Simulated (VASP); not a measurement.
# A vacancy on the Mg site in Mg

Aim: the formation energy and local structure of a vacancy on the Mg site in Mg. The start is a computed cell from the Materials Project.

Main program and level: VASP 6.6.1; PBEsol; plane waves and PAW (Mg).

**1. The host crystal**

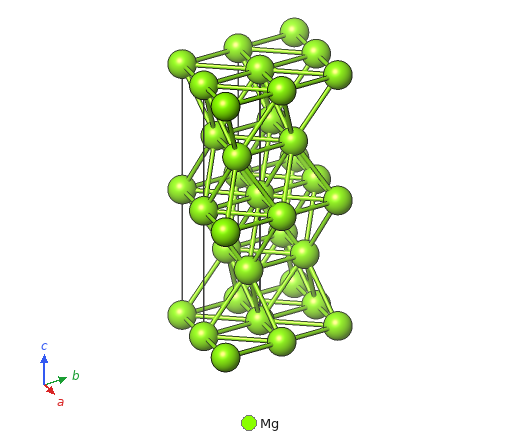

The cell as given, slightly off an axis (magnesium green). 2×2×1 cells are drawn. Some periodic images of atoms are drawn too.

**2. Relaxing the host crystal**

The later steps need the crystal at this functional's own lattice; a raised cutoff keeps the stress reliable while the cell changes.

INCAR

```
SYSTEM = Mg
PREC = Accurate
ENCUT = 350
EDIFF = 1E-06
NELM = 120
ISMEAR = 1
SIGMA = 0.15
LREAL = .FALSE.
ALGO = Normal
GGA = PS
NBANDS = 10
LORBIT = 11
LWAVE = .FALSE.
LCHARG = .FALSE.
KPAR = 4
LASPH = .TRUE.
IBRION = 2
NSW = 40
ISIF = 3
EDIFFG = -0.02
POTIM = 0.4
```

POSCAR

```
Mg
1.0
    3.1768261656      0.0000000000      0.0000000000
   -1.5884130828      2.7512121628      0.0000000000
    0.0000000000      0.0000000000     10.3188620100
Mg
4
Direct
    0.6666666667      0.3333333333      0.7500000000
    0.0000000000      0.0000000000      0.5000000000
    0.3333333333      0.6666666667      0.2500000000
    0.0000000000      0.0000000000      0.0000000000
```

KPOINTS

```
Automatic mesh
0
Gamma
9 9 3
0 0 0
```

Potentials, in the order of the species: Mg (PBE family, release 64).

On the command line:

```console
$ mpirun -np 4 vasp_std
```

Log:

```text
[banner, memory and clock lines left out]
running    4 mpi-ranks, on    1 nodes
 distrk:  each k-point on    1 cores,    4 groups
 distr:  one band on    1 cores,    1 groups

 POSCAR found type information on POSCAR Mg
 POSCAR found :  1 types and       4 ions
|                                                                             |
|               ----> ADVICE to this user running VASP <----                  |
|                                                                             |
|     You enforced a specific xc type in the INCAR file but a different       |
|     [... a line on the potential file left out ...]
|     I HOPE YOU KNOW WHAT YOU ARE DOING!                                     |
|                                                                             |

 LDA part: xc-table for (Slater+PW92), standard interpolation
 POSCAR, INCAR and KPOINTS ok, starting setup
 FFT: planning ... GRIDC
 FFT: planning ... GRID_SOFT
 FFT: planning ... GRID
 WAVECAR not read
 entering main loop
       N       E                     dE             d eps       ncg     rms          rms(c)
DAV:   1     0.137439771863E+01    0.13744E+01   -0.20810E+03   480   0.409E+02
DAV:   2    -0.661345253488E+01   -0.79879E+01   -0.76638E+01   610   0.462E+01
DAV:   3    -0.688881135730E+01   -0.27536E+00   -0.25569E+00   680   0.698E+00
DAV:   4    -0.689049978894E+01   -0.16884E-02   -0.16872E-02   626   0.584E-01
DAV:   5    -0.689050861927E+01   -0.88303E-05   -0.88297E-05   602   0.474E-02    0.134E+00
DAV:   6    -0.686909447525E+01    0.21414E-01   -0.13817E-03   594   0.262E-01    0.851E-01
DAV:   7    -0.684996422320E+01    0.19130E-01   -0.54671E-03   514   0.477E-01    0.417E-02
DAV:   8    -0.684995191446E+01    0.12309E-04   -0.70075E-05   670   0.482E-02    0.780E-03
DAV:   9    -0.684994954237E+01    0.23721E-05   -0.28317E-06   580   0.998E-03    0.140E-03
DAV:  10    -0.684994965243E+01   -0.11005E-06   -0.61754E-07   376   0.280E-03
   1 F= -.68499497E+01 E0= -.68493840E+01  d E =-.684995E+01
 curvature:   0.00 expect dE= 0.000E+00 dE for cont linesearch  0.000E+00
 trial: gam= 0.00000 g(F)=  0.544E-47 g(S)=  0.453E-04 ort = 0.000E+00 (trialstep = 0.100E+01)
 search vector abs. value=  0.453E-04
 reached required accuracy - stopping structural energy minimisation
```

Elapsed: 4.4 s, on 4 MPI ranks of Intel Xeon Platinum 8259CL at 2.50GHz (Skylake/Cascade Lake), shared host; peak memory 0.61 GiB; 16 s of CPU time.

Lines that name or quote the potential files are left out of all logs, and their timing lines are given in words.

OUTCAR, selected parts (step 2):

```text
ion  position               nearest neighbor table
   1  0.667  0.333  0.750-   2 3.17   4 3.17   2 3.17   4 3.17   2 3.17   4 3.17
   2  0.000  0.000  0.500-   1 3.17   3 3.17   3 3.17   1 3.17   1 3.17   3 3.17
   3  0.333  0.667  0.250-   2 3.17   4 3.17   2 3.17   4 3.17   2 3.17   4 3.17
   4  0.000  0.000  0.000-   1 3.17   3 3.17   3 3.17   1 3.17   1 3.17   3 3.17

  LATTYP: Found a hexagonal cell.
 ALAT       =     3.1768261656
 C/A-ratio  =     3.2481670296

 Subroutine GETGRP returns: Found 24 space group operations
 (whereof 12 operations were pure point group operations)

The static configuration has the point symmetry D_3d.
 The point group associated with its full space group is D_6h.

 Found     24 irreducible k-points:

   k-points           NKPTS =     24   k-points in BZ     NKDIM =     24   number of bands    NBANDS=     10

   dimension x,y,z NGX =    20 NGY =   20 NGZ =   64
   dimension x,y,z NGXF=    40 NGYF=   40 NGZF=  128

   ENCUT  =  350.0 eV  25.72 Ry    5.07 a.u.   4.85  4.85 15.74*2*pi/ulx,y,z

   NELECT =       8.0000    total number of electrons

 k-points in reciprocal lattice and weights: Automatic mesh
   0.00000000  0.00000000  0.00000000       0.004
   0.11111111  0.00000000  0.00000000       0.025
   0.22222222 -0.00000000  0.00000000       0.025
   0.33333333  0.00000000  0.00000000       0.025
   0.44444444 -0.00000000  0.00000000       0.025
   0.11111111  0.11111111  0.00000000       0.025
   0.22222222  0.11111111  0.00000000       0.049
   0.33333333  0.11111111  0.00000000       0.049
   0.44444444  0.11111111  0.00000000       0.025
[...]
0.33333333  0.22222222  0.33333333       0.099
   0.33333333  0.33333333  0.33333333       0.016

 average (electrostatic) potential at core
       1 -38.8070       2 -38.8023       3 -38.8070       4 -38.8023

 E-fermi :   2.5244

 k-point     1 :       0.0000    0.0000    0.0000
  band No.  band energies     occupation
      1      -4.3210      2.00000
      2      -2.9155      2.00000
      3      -2.9123      2.00000
      4       0.9669      2.00000
      5       1.4467      2.00000
      6       7.7559      0.00000
      7       7.7648      0.00000
      8      13.7450      0.00000
      9      13.7490      0.00000
     10      13.8259      0.00000

 k-point     2 :       0.1111    0.0000    0.0000
  band No.  band energies     occupation
      1      -4.0751      2.00000
      2      -2.6733      2.00000
      3      -2.6702      2.00000
      4       1.1911      2.00000
      5       1.6850      2.00000
      6       7.9300      0.00000
      7       7.9555      0.00000
      8      10.6643      0.00000
      9      11.7207      0.00000
     10      11.7963      0.00000

 k-point     3 :       0.2222   -0.0000    0.0000
  band No.  band energies     occupation
      1      -3.3414      2.00000
      2      -1.9505      2.00000
      3      -1.9476      2.00000
      4       1.8638      2.00000
      5       2.3804      2.04107
      6       7.1505      0.00000
      7       8.0589      0.00000
      8       8.4031      0.00000
      9       8.8653      0.00000
     10       9.0807      0.00000

  Total        0.0429592      0.0429592     -0.0317639     -0.0000000      0.0000000      0.0000000
  in kB        0.7631627      0.7631627     -0.5642803     -0.0000000      0.0000000      0.0000000
  external PRESSURE =       0.3206817 kB  Pullay stress =       0.0000000 kB

  energy-cutoff  :      350.00
  volume of cell :       90.19
      direct lattice vectors                 reciprocal lattice vectors
     3.176826166  0.000000000  0.000000000     0.314779578  0.181738074  0.000000000
    -1.588413083  2.751212163  0.000000000     0.000000000  0.363476148  0.000000000
     0.000000000  0.000000000 10.318862010     0.000000000  0.000000000  0.096909911

 POSITION                                       TOTAL-FORCE (eV/Angst)
 -----------------------------------------------------------------------------------
      1.58841      0.91707      7.73915         0.000000      0.000000      0.000000
      0.00000      0.00000      5.15943         0.000000      0.000000     -0.000000
     -0.00000      1.83414      2.57972        -0.000000     -0.000000     -0.000000
      0.00000      0.00000      0.00000        -0.000000      0.000000     -0.000000
 -----------------------------------------------------------------------------------
    total drift:                               -0.000000      0.000000     -0.000000

  FREE ENERGIE OF THE ION-ELECTRON SYSTEM (eV)
  ---------------------------------------------------
  free  energy   TOTEN  =        -6.8499496524 eV

  energy  without entropy=       -6.8482527285  energy(sigma->0) =       -6.84938401

 reached required accuracy - stopping structural energy minimisation

 total charge
# of ion       s       p       d       tot
------------------------------------------
    1        0.212   0.127   0.012   0.351
    2        0.210   0.129   0.012   0.351
    3        0.212   0.127   0.012   0.351
    4        0.210   0.129   0.012   0.351
--------------------------------------------------
tot          0.845   0.512   0.048   1.405

[... 3 further parts left out ...]
```

The k-mesh is coarse for a metal. The PAW data sets were made with PBE, which is usual practice but a small mismatch for other functionals. The run keeps the 24 symmetry operations of its start, so it cannot find a distortion of lower symmetry.

Little changed from the start: no atom moved by 0.005 Å and no cell edge by 0.1 %.

This step gave:

* electronic cycles: 10
* electrons: 8
* free energy (TOTEN): -6.850 eV
* energy at zero smearing: -6.849 eV
* Fermi energy: 2.524 eV
* metallic: yes

The start already met the threshold, so nothing moved.

**3. The perfect supercell**

System of this step: Mg. The structure is hexagonal, space group P6_3/mmc (No. 194). Conventional cell: a = 3.177 Å, b = 3.177 Å, c = 10.319 Å, α = 90.00°, β = 90.00°, γ = 120.00°. Mg has 12 Mg at 3.17 to 3.18 Å nearest. Nearest to Mg lie 12 Mg at 3.17 to 3.18 Å.

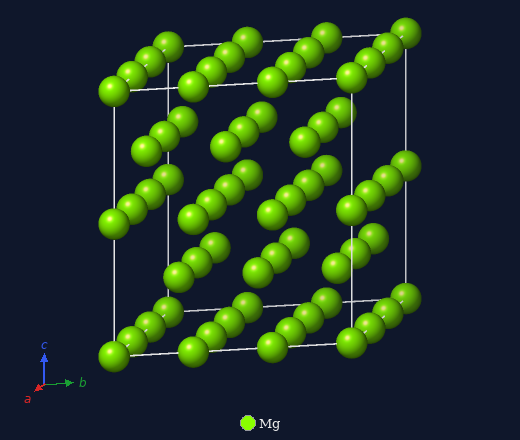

The cell of this step (magnesium green). Some periodic images of atoms are drawn too.

The same cell, mesh and cutoff without the defect give the energy to subtract and, in a gapped host, the band edges to count from, so that most errors cancel.

INCAR

```
SYSTEM = Mg
PREC = Normal
ENCUT = 300
EDIFF = 1E-05
NELM = 120
ISMEAR = 1
SIGMA = 0.2
LREAL = Auto
ALGO = Fast
GGA = PS
NBANDS = 64
LORBIT = 11
LWAVE = .FALSE.
LCHARG = .FALSE.
KPAR = 4
LASPH = .TRUE.
```

POSCAR

```
Mg
1.0
    9.5304784968      0.0000000000      0.0000000000
   -4.7652392484      8.2536364884      0.0000000000
    0.0000000000      0.0000000000     10.3188620100
Mg
36
Direct
    0.2222222222      0.1111111111      0.7500000000
    0.2222222222      0.4444444444      0.7500000000
    0.2222222222      0.7777777778      0.7500000000
    0.5555555556      0.1111111111      0.7500000000
    0.5555555556      0.4444444444      0.7500000000
    0.5555555556      0.7777777778      0.7500000000
    0.8888888889      0.1111111111      0.7500000000
    0.8888888889      0.4444444444      0.7500000000
    0.8888888889      0.7777777778      0.7500000000
    0.0000000000      0.0000000000      0.5000000000
    0.0000000000      0.3333333333      0.5000000000
    0.0000000000      0.6666666667      0.5000000000
    0.3333333333      0.0000000000      0.5000000000
    0.3333333333      0.3333333333      0.5000000000
    0.3333333333      0.6666666667      0.5000000000
    0.6666666667      0.0000000000      0.5000000000
    0.6666666667      0.3333333333      0.5000000000
    0.6666666667      0.6666666667      0.5000000000
    0.1111111111      0.2222222222      0.2500000000
    0.1111111111      0.5555555556      0.2500000000
    0.1111111111      0.8888888889      0.2500000000
    0.4444444444      0.2222222222      0.2500000000
    0.4444444444      0.5555555556      0.2500000000
    0.4444444444      0.8888888889      0.2500000000
    0.7777777778      0.2222222222      0.2500000000
    0.7777777778      0.5555555556      0.2500000000
    0.7777777778      0.8888888889      0.2500000000
    0.0000000000      0.0000000000      0.0000000000
    0.0000000000      0.3333333333      0.0000000000
    0.0000000000      0.6666666667      0.0000000000
    0.3333333333      0.0000000000      0.0000000000
    0.3333333333      0.3333333333      0.0000000000
    0.3333333333      0.6666666667      0.0000000000
    0.6666666667      0.0000000000      0.0000000000
    0.6666666667      0.3333333333      0.0000000000
    0.6666666667      0.6666666667      0.0000000000
```

KPOINTS

```
Automatic mesh
0
Gamma
4 4 4
0 0 0
```

On the command line:

```console
$ mpirun -np 4 vasp_std
```

Log:

```text
[banner, memory and clock lines left out]
running    4 mpi-ranks, on    1 nodes
 distrk:  each k-point on    1 cores,    4 groups
 distr:  one band on    1 cores,    1 groups

 POSCAR found type information on POSCAR Mg
 POSCAR found :  1 types and      36 ions
 [... a notice as in an earlier step ...]

 LDA part: xc-table for (Slater+PW92), standard interpolation
 POSCAR, INCAR and KPOINTS ok, starting setup
 FFT: planning ... GRIDC
 FFT: planning ... GRID_SOFT
 FFT: planning ... GRID
 WAVECAR not read
 entering main loop
       N       E                     dE             d eps       ncg     rms          rms(c)
DAV:   1     0.318317054677E+02    0.31832E+02   -0.14956E+04  1536   0.529E+02
DAV:   2    -0.574645485325E+02   -0.89296E+02   -0.83201E+02  1800   0.755E+01
DAV:   3    -0.620447939717E+02   -0.45802E+01   -0.44065E+01  1952   0.138E+01
DAV:   4    -0.621092441631E+02   -0.64450E-01   -0.64191E-01  1808   0.189E+00
DAV:   5    -0.621099789613E+02   -0.73480E-03   -0.73462E-03  1840   0.224E-01    0.404E+00
RMM:   6    -0.619191099255E+02    0.19087E+00   -0.10589E-02  1560   0.343E-01    0.257E+00
RMM:   7    -0.617466164127E+02    0.17249E+00   -0.45904E-02  1627   0.678E-01    0.123E-01
RMM:   8    -0.617467045116E+02   -0.88099E-04   -0.21611E-03  1710   0.155E-01    0.256E-02
RMM:   9    -0.617467059077E+02   -0.13961E-05   -0.18666E-04  1815   0.477E-02    0.574E-03
RMM:  10    -0.617467083783E+02   -0.24705E-05   -0.37424E-05  1617   0.183E-02
   1 F= -.61746708E+02 E0= -.61739750E+02  d E =-.208751E-01
```

Run time: 44 s. Hardware: 4 MPI ranks; peak memory 1.4 GiB.

OUTCAR, selected parts (step 3):

```text
  LATTYP: Found a hexagonal cell.
 ALAT       =     9.5304784968
 C/A-ratio  =     1.0827223432

 Found     12 irreducible k-points:

   k-points           NKPTS =     12   k-points in BZ     NKDIM =     12   number of bands    NBANDS=     64

   dimension x,y,z NGX =    40 NGY =   40 NGZ =   48
   dimension x,y,z NGXF=    80 NGYF=   80 NGZF=   96

   ENCUT  =  300.0 eV  22.05 Ry    4.70 a.u.  13.46 13.46 14.57*2*pi/ulx,y,z

   NELECT =      72.0000    total number of electrons

 E-fermi :   2.6253

 k-point     1 :       0.0000    0.0000    0.0000
  band No.  band energies     occupation
    ...
     25       2.0632      2.00052
     26       2.0632      2.00052
     27       2.0632      2.00052
     28       2.1004      2.00131
     29       2.1004      2.00131
     30       2.8864     -0.06910
     31       2.8864     -0.06910
     32       2.9853     -0.02885
     33       2.9853     -0.02885
     34       2.9853     -0.02885
    ...

 k-point     2 :       0.2500    0.0000    0.0000
  band No.  band energies     occupation
    ...
     32       2.2400      2.02013
     33       2.2400      2.02013
     34       2.6083      1.14329
     35       2.6083      1.14328
     36       2.6154      1.08329
     37       3.0856     -0.00536
     38       3.0856     -0.00536
     39       3.0991     -0.00407
     40       3.0991     -0.00407
     41       3.5261     -0.00000
    ...

  Total        0.8216517      0.8216517     -2.3032103      0.0000000      0.0000000      0.0000000
  in kB        1.6218344      1.6218344     -4.5462396      0.0000000      0.0000000      0.0000000
  external PRESSURE =      -0.4341903 kB  Pullay stress =       0.0000000 kB

  energy-cutoff  :      300.00
  volume of cell :      811.69
      direct lattice vectors                 reciprocal lattice vectors
     9.530478497  0.000000000  0.000000000     0.104926526  0.060579358  0.000000000
    -4.765239248  8.253636488  0.000000000     0.000000000  0.121158716  0.000000000
     0.000000000  0.000000000 10.318862010     0.000000000  0.000000000  0.096909911

 POSITION                                       TOTAL-FORCE (eV/Angst)
 -----------------------------------------------------------------------------------
      1.58841      0.91707      7.73915         0.000000     -0.000000     -0.000000
      0.00000      3.66828      7.73915         0.000000      0.000000     -0.000000
     -1.58841      6.41950      7.73915         0.000000     -0.000000     -0.000000
      4.76524      0.91707      7.73915         0.000000      0.000000     -0.000000
      3.17683      3.66828      7.73915         0.000000      0.000000     -0.000000
      1.58841      6.41950      7.73915         0.000000     -0.000000     -0.000000
      7.94207      0.91707      7.73915        -0.000000     -0.000000     -0.000000
      6.35365      3.66828      7.73915         0.000000      0.000000     -0.000000
      4.76524      6.41950      7.73915         0.000000      0.000000     -0.000000
      0.00000      0.00000      5.15943         0.000000     -0.000000     -0.000000
     -1.58841      2.75121      5.15943         0.000000      0.000000     -0.000000
     -3.17683      5.50242      5.15943        -0.000000     -0.000000     -0.000000
      3.17683      0.00000      5.15943         0.000000     -0.000000      0.000000
      1.58841      2.75121      5.15943         0.000000     -0.000000      0.000000
     -0.00000      5.50242      5.15943         0.000000      0.000000      0.000000
      6.35365      0.00000      5.15943         0.000000      0.000000      0.000000
      4.76524      2.75121      5.15943        -0.000000      0.000000      0.000000
      3.17683      5.50242      5.15943        -0.000000      0.000000     -0.000000
      0.00000      1.83414      2.57972        -0.000000      0.000000     -0.000000
     -1.58841      4.58535      2.57972        -0.000000     -0.000000     -0.000000
     -3.17683      7.33657      2.57972        -0.000000      0.000000     -0.000000
      3.17683      1.83414      2.57972        -0.000000      0.000000     -0.000000
      1.58841      4.58535      2.57972        -0.000000      0.000000     -0.000000
     -0.00000      7.33657      2.57972        -0.000000     -0.000000     -0.000000
      6.35365      1.83414      2.57972        -0.000000     -0.000000     -0.000000
      4.76524      4.58535      2.57972        -0.000000      0.000000     -0.000000
      3.17683      7.33657      2.57972         0.000000     -0.000000     -0.000000
      0.00000      0.00000      0.00000         0.000000     -0.000000     -0.000000
     -1.58841      2.75121      0.00000         0.000000     -0.000000     -0.000000
     -3.17683      5.50242      0.00000         0.000000     -0.000000      0.000000
      3.17683      0.00000      0.00000         0.000000      0.000000     -0.000000
      1.58841      2.75121      0.00000         0.000000     -0.000000      0.000000
     -0.00000      5.50242      0.00000         0.000000      0.000000     -0.000000
      6.35365      0.00000      0.00000        -0.000000      0.000000      0.000000
      4.76524      2.75121      0.00000        -0.000000     -0.000000     -0.000000
      3.17683      5.50242      0.00000         0.000000      0.000000      0.000000
 -----------------------------------------------------------------------------------
    total drift:                               -0.000000      0.000000     -0.000000

  FREE ENERGIE OF THE ION-ELECTRON SYSTEM (eV)
  ---------------------------------------------------
  free  energy   TOTEN  =       -61.7467083783 eV

  energy  without entropy=      -61.7258332648  energy(sigma->0) =      -61.73975001

 total charge
# of ion       s       p       d       tot
------------------------------------------
    1        0.212   0.128   0.012   0.352
    2        0.212   0.128   0.012   0.352
    3        0.212   0.128   0.012   0.352
    4        0.212   0.128   0.012   0.352
    5        0.212   0.128   0.012   0.352
    6        0.212   0.128   0.012   0.352
    7        0.212   0.128   0.012   0.352
    8        0.212   0.128   0.012   0.352
    9        0.212   0.128   0.012   0.352
   10        0.208   0.131   0.012   0.351
   11        0.208   0.131   0.012   0.351
   12        0.208   0.131   0.012   0.351
   13        0.208   0.131   0.012   0.351
   14        0.208   0.131   0.012   0.351
   15        0.208   0.131   0.012   0.351
   16        0.208   0.131   0.012   0.351
   17        0.208   0.131   0.012   0.351
   18        0.208   0.131   0.012   0.351
   19        0.212   0.128   0.012   0.352
   20        0.212   0.128   0.012   0.352
   21        0.212   0.128   0.012   0.352
   22        0.212   0.128   0.012   0.352
   23        0.212   0.128   0.012   0.352
   24        0.212   0.128   0.012   0.352
   25        0.212   0.128   0.012   0.352
   26        0.212   0.128   0.012   0.352
   27        0.212   0.128   0.012   0.352
   28        0.208   0.131   0.012   0.351
   29        0.208   0.131   0.012   0.351
   30        0.208   0.131   0.012   0.351
   31        0.208   0.131   0.012   0.351
   32        0.208   0.131   0.012   0.351
   33        0.208   0.131   0.012   0.351
   34        0.208   0.131   0.012   0.351
   35        0.208   0.131   0.012   0.351
   36        0.208   0.131   0.012   0.351
--------------------------------------------------
tot          7.560   4.651   0.428  12.639

[... 2 parts as in an earlier step ...]

[... 7 further parts left out ...]
```

Numbers from this step:

```yaml
electrons: 72
free_energy_toten: -61.7467 eV
energy_at_zero_smearing: -61.7398 eV
fermi_energy: 2.625 eV
```

The host is treated as a metal, as its relaxation found a gap under 0.3 eV or none, and only the neutral defect is run.

(Part 1 of 2 ends here.)

[Lines on the potential files, build, host, timing and source positions are cut from VASP's logs without a mark.]

[Logs are printed without paths, hosts, clocks, repeated set-up lines and the standing remarks that a program may print on its own settings, such as how far it seeks lower states.]

[Hosts, paths, dates, database ids (printed as entryN), source tags and the programs' standing remarks are cut or masked in the printed files.]

[Runs that stopped without an error message from VASP are left out.]

[In band tables of VASP the shares of atoms and orbitals are scaled to a sum of 1 inside the atoms' spheres.]
